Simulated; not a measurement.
# CH5CdNO: single points with varied inputs

Aim: run CH5CdNO under a spread of inputs, and see what each costs and gives.

The runs use an electronic-structure code, Gaussian basis; the settings change from run to run.

### Step 1. The geometry

An earlier PBE0-D4 in a triple-zeta def2 set relaxation fixed the geometry. Cd takes a core potential in def2 sets; no spin-orbit term is included.

SMILES `C[O][Cd][NH2]`, 9 atoms, charge 0, spin multiplicity 1.

Atoms are counted from 1 here; the program's logs count them from 0.

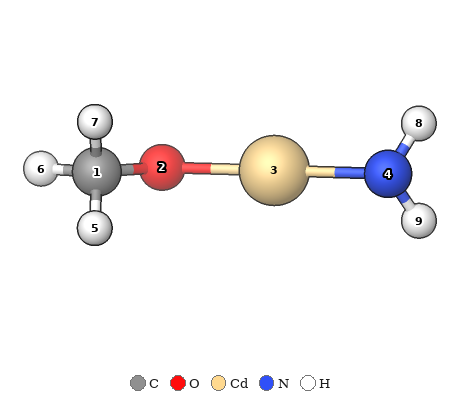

The geometry (carbon grey, oxygen red, cadmium orange, nitrogen blue, hydrogen white); atoms are numbered from 1 in the order of the file.

### Step 2. B2GP-PLYP/ANO-RCC-VTZP

This run has the search for lower states set to off.

File in.yaml:

```yaml
crystal:
  periodic: [false, false, false]
  atoms:
    - {symbol: C, position_ang: [-0.816471, -0.072633, 1.895950]}
    - {symbol: O, position_ang: [-0.390411, -0.921522, 0.870061]}
    - {symbol: Cd, position_ang: [0.349029, -0.248009, -0.821658]}
    - {symbol: N, position_ang: [1.099144, 0.466857, -2.534408]}
    - {symbol: H, position_ang: [-0.012332, 0.561421, 2.299028]}
    - {symbol: H, position_ang: [-1.186386, -0.687430, 2.726219]}
    - {symbol: H, position_ang: [-1.640426, 0.592885, 1.597077]}
    - {symbol: H, position_ang: [0.553379, 0.170362, -3.335816]}
    - {symbol: H, position_ang: [2.044464, 0.138067, -2.696453]}
basis:
  gaussian: {orbitals: ANO-RCC-VTZP}
hamiltonian: {xc: {name: B2GP-PLYP}}
scf: {lower_state_search: off}
output: {forces: true}
```

On the command line:

```
dft run in.yaml --threads 4 --pin off --events-out ev --progress --plain --max-ram 10444MiB
```

Standard output:

```text
Functional definition: B2GP-PLYP
  name "B2GP-PLYP"
  cite "Karton, Tarnopolsky, Lamère, Schatz & Martin, J. Phys. Chem. A 112, 12868 (2008) doi:10.1021/jp801805p"
  cite "Becke, Phys. Rev. A 38, 3098 (1988) doi:10.1103/PhysRevA.38.3098"
  cite "Lee, Yang & Parr, Phys. Rev. B 37, 785 (1988) doi:10.1103/PhysRevB.37.785"
  parameter a = 0.65
  parameter c = 0.36
  exchange = (1 - a)*b88_x + a*exact_x
  correlation = (1 - c)*lyp_c + c*(mp2_os + mp2_ss)
these checks for a lower state are left out or cut short: starts, cluster_reference, orbital_swaps, neighbouring_geometries, increment
1523 factors; integrals over basis functions are off by at most 1.2e-3 eV
mean field evaluation 1: about -156832.0700 eV, gradient 6.5e1 eV
mean field evaluation 2: about -156832.3259 eV, gradient 6.5e1 eV
mean field evaluation 4: about -156840.2802 eV, gradient 6.8e0 eV
mean field evaluation 8: about -156840.3681 eV, gradient 9.7e-1 eV
mean field evaluation 16: about -156840.3698 eV, gradient 6.0e-4 eV
mean field -156840.36984098 eV, -5763.7772814351 hartree, gradient 9.6e-6 eV, S^2 0.000000; 0 other end points of the search recorded, 0 dependent functions left out
17 core orbitals not correlated: weight in the atoms' cores, before any rotation towards them, 1.000 or more for the frozen orbitals, at most 0.000 for the correlated occupied ones
reference -156840.36999796 eV, -5763.7772872040 hartree; 20, 20 occupied and 191, 191 virtual orbitals, 1523 factors
second order -38.96319802 eV of doubles, -0.00000000 eV of singles
the calculation of the forces begins
Total energy: -156854.39674925 eV, -5764.2927608061 hartree
Relativity: scalar
Atom 0 at    -0.816471    -0.072633     1.895950 Å, force    -0.207239     0.327647     0.495634 eV/Å
Atom 1 at    -0.390411    -0.921522     0.870061 Å, force     0.137375    -0.137649    -0.326779 eV/Å
Atom 2 at     0.349029    -0.248009    -0.821658 Å, force    -0.016245    -0.016964     0.039098 eV/Å
Atom 3 at     1.099144     0.466857    -2.534408 Å, force     0.011411    -0.063025    -0.032555 eV/Å
Atom 4 at    -0.012332     0.561421     2.299028 Å, force    -0.126558    -0.123555    -0.097598 eV/Å
Atom 5 at    -1.186386    -0.687430     2.726219 Å, force     0.071834     0.098401    -0.161630 eV/Å
Atom 6 at    -1.640426     0.592885     1.597077 Å, force     0.153753    -0.129093     0.023085 eV/Å
Atom 7 at     0.553379     0.170362    -3.335816 Å, force     0.062141     0.020680     0.062178 eV/Å
Atom 8 at     2.044464     0.138067    -2.696453 Å, force    -0.086471     0.023557    -0.001432 eV/Å
Dipole moment:     0.093185     0.046367    -0.217067 e Å
Checks for a lower state left out: starts, cluster_reference, orbital_swaps, neighbouring_geometries, increment
```

Run time: 36 s. Hardware: 4 threads of Arm Neoverse V1, shared host; peak memory 1 GiB.

Largest force 0.629 eV/Å, dipole 1.16 D.

### Step 3. r2SCAN/def2-mTZVPP

This run has D3(BJ) with three-body dispersion.

Edit in.yaml of step 2 so:

```diff
@@ -13,5 +13,4 @@
 basis:
-  gaussian: {orbitals: ANO-RCC-VTZP}
-hamiltonian: {xc: {name: B2GP-PLYP}}
-scf: {lower_state_search: off}
+  gaussian: {orbitals: def2-mTZVPP}
+hamiltonian: {xc: {name: r2SCAN}, dispersion: d3bjatm}
 output: {forces: true}
```

Same command.

Standard output:

```text
Functional definition: r2SCAN
  name "r2SCAN"
  cite "Furness, Kaplan, Ning, Perdew & Sun, J. Phys. Chem. Lett. 11, 8208 (2020) doi:10.1021/acs.jpclett.0c02405"
  cite "Furness, Kaplan, Ning, Perdew & Sun, J. Phys. Chem. Lett. 11, 9248 (2020) doi:10.1021/acs.jpclett.0c03077"
  parent r2scan
  parameter k0 = 0.174
  parameter k1 = 0.065
  parameter a1 = 4.9479
  exchange = r2scan_x(k0 = k0, k1 = k1, a1 = a1)
  correlation = r2scan_c
1148 factors; their error is unknown
mean field evaluation 1: about -9204.1528 eV, gradient 9.2e1 eV
mean field evaluation 2: about -9093.3963 eV, gradient 2.1e2 eV
mean field evaluation 4: about -9219.4513 eV, gradient 2.8e1 eV
mean field evaluation 8: about -9221.0274 eV, gradient 1.5e-1 eV
mean field evaluation 16: about -9221.0135 eV, gradient 2.5e-4 eV
mean field -9221.01346278 eV, -338.8659945296 hartree, gradient 9.2e-6 eV, S^2 0.000000; 0 other end points of the search recorded, 0 dependent functions left out
the calculation of the forces begins
reference -9221.01347581 eV, -338.8659950086 hartree; 23, 23 occupied and 102, 102 virtual orbitals, 1148 factors
Total energy: -9221.05248515 eV, -338.8674285753 hartree
Atom 0 at    -0.816471    -0.072633     1.895950 Å, force    -0.112539     0.327011     0.275767 eV/Å
Atom 1 at    -0.390411    -0.921522     0.870061 Å, force     0.042500    -0.398158    -0.117132 eV/Å
Atom 2 at     0.349029    -0.248009    -0.821658 Å, force    -0.001770    -0.012739     0.004893 eV/Å
Atom 3 at     1.099144     0.466857    -2.534408 Å, force     0.035757     0.305451    -0.070665 eV/Å
Atom 4 at    -0.012332     0.561421     2.299028 Å, force     0.032730     0.011526     0.014662 eV/Å
Atom 5 at    -1.186386    -0.687430     2.726219 Å, force    -0.006308    -0.046843     0.013012 eV/Å
Atom 6 at    -1.640426     0.592885     1.597077 Å, force    -0.032664     0.012584    -0.013702 eV/Å
Atom 7 at     0.553379     0.170362    -3.335816 Å, force    -0.035165    -0.098029    -0.077599 eV/Å
Atom 8 at     2.044464     0.138067    -2.696453 Å, force     0.077460    -0.100803    -0.029235 eV/Å
Dipole moment:     0.090310     0.038992    -0.210625 e Å
```

It took 2.4 s on 4 threads of Arm Neoverse V1, shared host; peak memory 0.4 GiB.

Largest force 0.442 eV/Å, dipole 1.12 D.

### Step 4. r2SCAN50/def2-TZVPP

Options: D4 dispersion.

Edit in.yaml of step 3 so:

```diff
@@ -13,4 +13,3 @@
 basis:
-  gaussian: {orbitals: def2-mTZVPP}
-hamiltonian: {xc: {name: r2SCAN}, dispersion: d3bjatm}
-output: {forces: true}
+  gaussian: {orbitals: def2-TZVPP}
+hamiltonian: {xc: {name: r2SCAN50}, dispersion: d4}
```

Launched as before.

Standard output:

```text
Functional definition: r2SCAN50
  name "r2SCAN50"
  cite "Bursch, Neugebauer, Ehlert & Grimme, J. Chem. Phys. 156, 134105 (2022) doi:10.1063/5.0086040"
  cite "Furness, Kaplan, Ning, Perdew & Sun, J. Phys. Chem. Lett. 11, 8208 (2020) doi:10.1021/acs.jpclett.0c02405"
  cite "Furness, Kaplan, Ning, Perdew & Sun, J. Phys. Chem. Lett. 11, 9248 (2020) doi:10.1021/acs.jpclett.0c03077"
  parent r2scan
  parameter a = 0.5
  parameter k0 = 0.174
  parameter k1 = 0.065
  parameter a1 = 4.9479
  exchange = (1 - a)*r2scan_x(k0 = k0, k1 = k1, a1 = a1) + a*exact_x
  correlation = r2scan_c
1304 factors; their error is unknown
mean field evaluation 1: about -9208.9489 eV, gradient 6.8e1 eV
mean field evaluation 2: about -9203.2039 eV, gradient 8.6e1 eV
mean field evaluation 4: about -9217.7227 eV, gradient 3.8e0 eV
mean field evaluation 8: about -9217.7502 eV, gradient 5.2e-2 eV
mean field evaluation 16: about -9217.9159 eV, gradient 6.7e-5 eV
mean field -9217.91589854 eV, -338.7521611436 hartree, gradient 6.6e-5 eV, S^2 0.000000; 0 other end points of the search recorded, 0 dependent functions left out
reference -9217.91590723 eV, -338.7521614627 hartree; 23, 23 occupied and 196, 196 virtual orbitals, 1304 factors
Total energy: -9217.96011889 eV, -338.7537862113 hartree
```

Run time: 3.4 s. Hardware: 4 threads of Arm Neoverse V1, shared host; peak memory 0.4 GiB.

### Step 5. r2SCAN50/def2-TZVPP

Options: unrestricted orbitals, D3(BJ) with three-body dispersion.

Edit in.yaml of step 4 so:

```diff
@@ -14,2 +14,3 @@
   gaussian: {orbitals: def2-TZVPP}
-hamiltonian: {xc: {name: r2SCAN50}, dispersion: d4}
+magnetization: {spin_polarized: true, initial_magnetization: 0}
+hamiltonian: {xc: {name: r2SCAN50}, dispersion: d3bjatm}
```

Same command.

Standard output:

```text
Functional definition: r2SCAN50
  name "r2SCAN50"
  cite "Bursch, Neugebauer, Ehlert & Grimme, J. Chem. Phys. 156, 134105 (2022) doi:10.1063/5.0086040"
  cite "Furness, Kaplan, Ning, Perdew & Sun, J. Phys. Chem. Lett. 11, 8208 (2020) doi:10.1021/acs.jpclett.0c02405"
  cite "Furness, Kaplan, Ning, Perdew & Sun, J. Phys. Chem. Lett. 11, 9248 (2020) doi:10.1021/acs.jpclett.0c03077"
  parent r2scan
  parameter a = 0.5
  parameter k0 = 0.174
  parameter k1 = 0.065
  parameter a1 = 4.9479
  exchange = (1 - a)*r2scan_x(k0 = k0, k1 = k1, a1 = a1) + a*exact_x
  correlation = r2scan_c
1304 factors; their error is unknown
mean field evaluation 1: about -9208.9489 eV, gradient 4.8e1 eV
mean field evaluation 2: about -9203.2040 eV, gradient 6.0e1 eV
mean field evaluation 4: about -9217.7228 eV, gradient 2.7e0 eV
mean field evaluation 8: about -9217.7502 eV, gradient 3.7e-2 eV
mean field evaluation 16: about -9217.9159 eV, gradient 7.0e-4 eV
mean field -9217.91589623 eV, -338.7521610587 hartree, gradient 8.6e-5 eV, S^2 0.000000; 0 other end points of the search recorded, 0 dependent functions left out
reference -9217.91590671 eV, -338.7521614438 hartree; 23, 23 occupied and 196, 196 virtual orbitals, 1304 factors
Total energy: -9217.96716735 eV, -338.7540452376 hartree
```

It took 7.5 s on 4 threads of Arm Neoverse V1, shared host; peak memory 0.67 GiB.

⟨S²⟩ 0.000.

### Step 6. wB97X/def2-SVP

This run has multiplicity 3, atoms shaken by 0.03 Å, a grid of angular degree 11, relativity set to scalar.

File in.yaml:

```yaml
crystal:
  periodic: [false, false, false]
  atoms:
    - {symbol: C, position_ang: [-0.795345, -0.031480, 1.861642]}
    - {symbol: O, position_ang: [-0.374239, -0.954712, 0.856430]}
    - {symbol: Cd, position_ang: [0.373922, -0.244846, -0.787189]}
    - {symbol: N, position_ang: [1.071411, 0.459753, -2.551759]}
    - {symbol: H, position_ang: [0.006764, 0.535315, 2.256098]}
    - {symbol: H, position_ang: [-1.173291, -0.676533, 2.759758]}
    - {symbol: H, position_ang: [-1.522473, 0.602714, 1.558465]}
    - {symbol: H, position_ang: [0.472497, 0.160590, -3.323161]}
    - {symbol: H, position_ang: [2.044243, 0.090636, -2.641829]}
basis:
  gaussian: {orbitals: def2-SVP, final_grid: {core_spheres: 5, valence_spheres: 4, degree: 11}}
magnetization: {spin_polarized: true, initial_magnetization: 2}
hamiltonian: {xc: {name: wB97X}, pseudopotentials: {relativity: scalar}}
output: {forces: true}
```

The command is unchanged.

Standard output:

```text
Functional definition: wB97X
  name "wB97X"
  cite "Chai & Head-Gordon, J. Chem. Phys. 128, 084106 (2008) doi:10.1063/1.2834918"
  cite "Becke, J. Chem. Phys. 107, 8554 (1997) doi:10.1063/1.475007"
  parameter omega = 0.3/bohr
  parameter cx = 0.157706
  parameter cx1 = 0.726479
  parameter cx2 = 1.04760
  parameter cx3 = -5.70635
  parameter cx4 = 13.2794
  parameter css1 = -4.33879
  parameter css2 = 18.2308
  parameter css3 = -31.7430
  parameter css4 = 17.2901
  parameter cos1 = 2.37031
  parameter cos2 = -11.3995
  parameter cos3 = 6.58405
  parameter cos4 = -3.78132
  # The coefficients of nought are those of the uniform gas.
  exchange = spin_sum(e_x_unif_sr(omega)*poly(b97_u_x, 1 - cx, cx1, cx2, cx3, cx4)) + cx*exact_x_sr(omega)
      + exact_x_lr(omega)
  correlation = spin_sum(e_c_pw_same_spin*poly(b97_u_same, 1, css1, css2, css3, css4))
      + integral(e_c_pw_opposite_spin*poly(b97_u_opposite, 1, cos1, cos2, cos3, cos4))
1004 factors; integrals over basis functions are off by at most 1.0e-3 eV
262 factors; integrals over basis functions are off by at most 1.1e-5 eV
mean field evaluation 1: about -9206.3543 eV, gradient 3.6e1 eV
mean field evaluation 2: about -9198.1646 eV, gradient 5.9e1 eV
mean field evaluation 4: about -9211.8909 eV, gradient 2.1e0 eV
mean field evaluation 8: about -9212.1388 eV, gradient 8.3e-1 eV
mean field evaluation 16: about -9212.2182 eV, gradient 9.5e-2 eV
mean field evaluation 32: about -9212.2184 eV, gradient 1.4e-4 eV
mean field -9212.21838547 eV, -338.5427814003 hartree, gradient 7.6e-5 eV, S^2 2.007921; 6 other end points of the search recorded, 0 dependent functions left out
the calculation of the forces begins
reference -9212.21837579 eV, -338.5427810444 hartree; 24, 22 occupied and 74, 76 virtual orbitals, 1004 factors
Total energy: -9212.21837579 eV, -338.5427810444 hartree
Relativity: scalar
Atom 0 at    -0.795345    -0.031480     1.861642 Å, force     1.368077    -5.157387     1.678880 eV/Å
Atom 1 at    -0.374239    -0.954712     0.856430 Å, force    -1.168984    -0.011050     2.226973 eV/Å
Atom 2 at     0.373922    -0.244846    -0.787189 Å, force    -0.297078    -0.351962     1.786874 eV/Å
Atom 3 at     1.071411     0.459753    -2.551759 Å, force     1.395189     0.061605    -2.019921 eV/Å
Atom 4 at     0.006764     0.535315     2.256098 Å, force     1.456542     0.943428     0.631145 eV/Å
Atom 5 at    -1.173291    -0.676533     2.759758 Å, force     0.327770     1.193988    -1.323201 eV/Å
Atom 6 at    -1.522473     0.602714     1.558465 Å, force    -3.049936     2.342552    -1.147599 eV/Å
Atom 7 at     0.472497     0.160590    -3.323161 Å, force     0.067643     0.363705    -1.146710 eV/Å
Atom 8 at     2.044243     0.090636    -2.641829 Å, force    -0.099223     0.615121    -0.686441 eV/Å
Dipole moment:     0.276488     0.525863    -0.891023 e Å
```

Run time: 3.4 s. Hardware: 4 threads of Arm Neoverse V1, shared host; peak memory 0.4 GiB.

Largest force 5.594 eV/Å, dipole 5.14 D, ⟨S²⟩ 2.008.

### Step 7. B2GP-PLYP/def2-mTZVPP

This run has atoms shaken by 0.08 Å, a grid of angular degree 11, high accuracy, the search for lower states set to off.

File in.yaml:

```yaml
crystal:
  periodic: [false, false, false]
  atoms:
    - {symbol: C, position_ang: [-0.680708, -0.052600, 1.843967]}
    - {symbol: O, position_ang: [-0.399998, -0.906382, 0.983597]}
    - {symbol: Cd, position_ang: [0.231322, -0.260465, -0.921905]}
    - {symbol: N, position_ang: [1.111069, 0.434862, -2.587184]}
    - {symbol: H, position_ang: [0.034354, 0.693574, 2.286865]}
    - {symbol: H, position_ang: [-1.335139, -0.723935, 2.626737]}
    - {symbol: H, position_ang: [-1.549827, 0.713819, 1.736061]}
    - {symbol: H, position_ang: [0.538412, 0.271944, -3.219079]}
    - {symbol: H, position_ang: [2.095814, 0.182311, -2.766640]}
basis:
  gaussian: {orbitals: def2-mTZVPP, final_grid: {core_spheres: 5, valence_spheres: 4, degree: 11}}
hamiltonian: {xc: {name: B2GP-PLYP}}
accuracy: high
scf: {lower_state_search: off}
output: {forces: true}
```

The command is unchanged.

Standard output:

```text
Functional definition: B2GP-PLYP
  name "B2GP-PLYP"
  cite "Karton, Tarnopolsky, Lamère, Schatz & Martin, J. Phys. Chem. A 112, 12868 (2008) doi:10.1021/jp801805p"
  cite "Becke, Phys. Rev. A 38, 3098 (1988) doi:10.1103/PhysRevA.38.3098"
  cite "Lee, Yang & Parr, Phys. Rev. B 37, 785 (1988) doi:10.1103/PhysRevB.37.785"
  parameter a = 0.65
  parameter c = 0.36
  exchange = (1 - a)*b88_x + a*exact_x
  correlation = (1 - c)*lyp_c + c*(mp2_os + mp2_ss)
these checks for a lower state are left out or cut short: starts, cluster_reference, orbital_swaps, neighbouring_geometries, increment
2714 factors; integrals over basis functions are off by at most 2.1e-8 eV
mean field evaluation 1: about -9189.7056 eV, gradient 6.5e1 eV
mean field evaluation 2: about -9189.8057 eV, gradient 6.5e1 eV
mean field evaluation 4: about -9197.6706 eV, gradient 5.9e0 eV
mean field evaluation 8: about -9197.7413 eV, gradient 6.0e-1 eV
mean field evaluation 16: about -9197.7423 eV, gradient 3.6e-4 eV
mean field -9197.74227334 eV, -338.0107940914 hartree, gradient 4.7e-8 eV, S^2 0.000000; 0 other end points of the search recorded, 0 dependent functions left out
3 core orbitals not correlated: weight in the atoms' cores, before any rotation towards them, 1.000 or more for the frozen orbitals, at most 0.000 for the correlated occupied ones
reference -9197.74228597 eV, -338.0107945559 hartree; 20, 20 occupied and 102, 102 virtual orbitals, 2714 factors
second order -24.69969107 eV of doubles, -0.00000000 eV of singles
the calculation of the forces begins
Total energy: -9206.63417476 eV, -338.3375654416 hartree
Atom 0 at    -0.680708    -0.052600     1.843967 Å, force    -5.801590     4.326817     7.767604 eV/Å
Atom 1 at    -0.399998    -0.906382     0.983597 Å, force     2.760386    -3.530674    -7.515662 eV/Å
Atom 2 at     0.231322    -0.260465    -0.921905 Å, force     0.072144    -0.569914     1.739113 eV/Å
Atom 3 at     1.111069     0.434862    -2.587184 Å, force     7.067111     1.990600     7.663805 eV/Å
Atom 4 at     0.034354     0.693574     2.286865 Å, force     0.430301    -1.354547     0.023300 eV/Å
Atom 5 at    -1.335139    -0.723935     2.626737 Å, force     2.037190     1.838873    -0.198896 eV/Å
Atom 6 at    -1.549827     0.713819     1.736061 Å, force     0.719310    -0.801799    -1.173650 eV/Å
Atom 7 at     0.538412     0.271944    -3.219079 Å, force    -6.001537    -1.940154    -8.222812 eV/Å
Atom 8 at     2.095814     0.182311    -2.766640 Å, force    -1.283315     0.040798    -0.082802 eV/Å
Dipole moment:     0.092737     0.026559    -0.542382 e Å
Checks for a lower state left out: starts, cluster_reference, orbital_swaps, neighbouring_geometries, increment
```

Run time: 7.5 s. Hardware: 4 threads of Arm Neoverse V1, shared host; peak memory 0.64 GiB.

Largest force 10.617 eV/Å, dipole 2.65 D.

### Step 8. PBE-QIDH/def2-mTZVPP

This run has density fitting with def2-universal-jkfit, a grid of angular degree 23, relativity set to none.

File in.yaml:

```yaml
crystal:
  periodic: [false, false, false]
  atoms:
    - {symbol: C, position_ang: [-0.816471, -0.072633, 1.895950]}
    - {symbol: O, position_ang: [-0.390411, -0.921522, 0.870061]}
    - {symbol: Cd, position_ang: [0.349029, -0.248009, -0.821658]}
    - {symbol: N, position_ang: [1.099144, 0.466857, -2.534408]}
    - {symbol: H, position_ang: [-0.012332, 0.561421, 2.299028]}
    - {symbol: H, position_ang: [-1.186386, -0.687430, 2.726219]}
    - {symbol: H, position_ang: [-1.640426, 0.592885, 1.597077]}
    - {symbol: H, position_ang: [0.553379, 0.170362, -3.335816]}
    - {symbol: H, position_ang: [2.044464, 0.138067, -2.696453]}
basis:
  gaussian: {orbitals: def2-mTZVPP, fitting: {mean_field: def2-universal-jkfit}, final_grid: {core_spheres: 8, valence_spheres: 7, degree: 23}}
hamiltonian: {xc: {name: PBE-QIDH}, pseudopotentials: {relativity: none}}
output: {forces: true}
```

Same command.

Standard output:

```text
Functional definition: PBE-QIDH
  name "PBE-QIDH"
  cite "Brémond, Sancho-García, Pérez-Jiménez & Adamo, J. Chem. Phys. 141, 031101 (2014) doi:10.1063/1.4890314"
  cite "Perdew, Burke & Ernzerhof, Phys. Rev. Lett. 77, 3865 (1996) doi:10.1103/PhysRevLett.77.3865"
  parameter a = 3^(-1/3)
  parameter c = 1/3
  exchange = (1 - a)*pbe_x + a*exact_x
  correlation = (1 - c)*pbe_c + c*(mp2_os + mp2_ss)
574 factors; integrals over basis functions are off by at most 8.7e-1 eV
mean field evaluation 1: about -9194.8029 eV, gradient 5.7e1 eV
mean field evaluation 2: about -9194.8034 eV, gradient 5.7e1 eV
mean field evaluation 4: about -9200.8887 eV, gradient 5.0e0 eV
mean field evaluation 8: about -9200.9350 eV, gradient 2.4e-2 eV
mean field evaluation 16: about -9200.9351 eV, gradient 1.1e-5 eV
mean field -9200.93507574 eV, -338.1281274158 hartree, gradient 1.5e-6 eV, S^2 0.000000; 0 other end points of the search recorded, 0 dependent functions left out
3 core orbitals not correlated: weight in the atoms' cores, before any rotation towards them, 1.000 or more for the frozen orbitals, at most 0.000 for the correlated occupied ones
reference -9200.93508860 eV, -338.1281278883 hartree; 20, 20 occupied and 102, 102 virtual orbitals, 574 factors
second order -24.19012697 eV of doubles, -0.00000000 eV of singles
the calculation of the forces begins
Total energy: -9208.99846426 eV, -338.4244514781 hartree
Atom 0 at    -0.816471    -0.072633     1.895950 Å, force    -0.116865     0.116369     0.276801 eV/Å
Atom 1 at    -0.390411    -0.921522     0.870061 Å, force    -0.044988     0.015575     0.103473 eV/Å
Atom 2 at     0.349029    -0.248009    -0.821658 Å, force    -0.030394    -0.048025     0.070551 eV/Å
Atom 3 at     1.099144     0.466857    -2.534408 Å, force     0.120601     0.019508    -0.283205 eV/Å
Atom 4 at    -0.012332     0.561421     2.299028 Å, force    -0.121227    -0.132188    -0.098941 eV/Å
Atom 5 at    -1.186386    -0.687430     2.726219 Å, force     0.064804     0.104419    -0.145013 eV/Å
Atom 6 at    -1.640426     0.592885     1.597077 Å, force     0.150810    -0.137513     0.018158 eV/Å
Atom 7 at     0.553379     0.170362    -3.335816 Å, force     0.134793     0.027881     0.091734 eV/Å
Atom 8 at     2.044464     0.138067    -2.696453 Å, force    -0.157534     0.033975    -0.033559 eV/Å
Dipole moment:     0.088483     0.035360    -0.206717 e Å
```

It took 2 s on 4 threads of Arm Neoverse V1, shared host; peak memory 0.4 GiB.

Largest force 0.322 eV/Å, dipole 1.09 D.

[end of part 1 of 2]
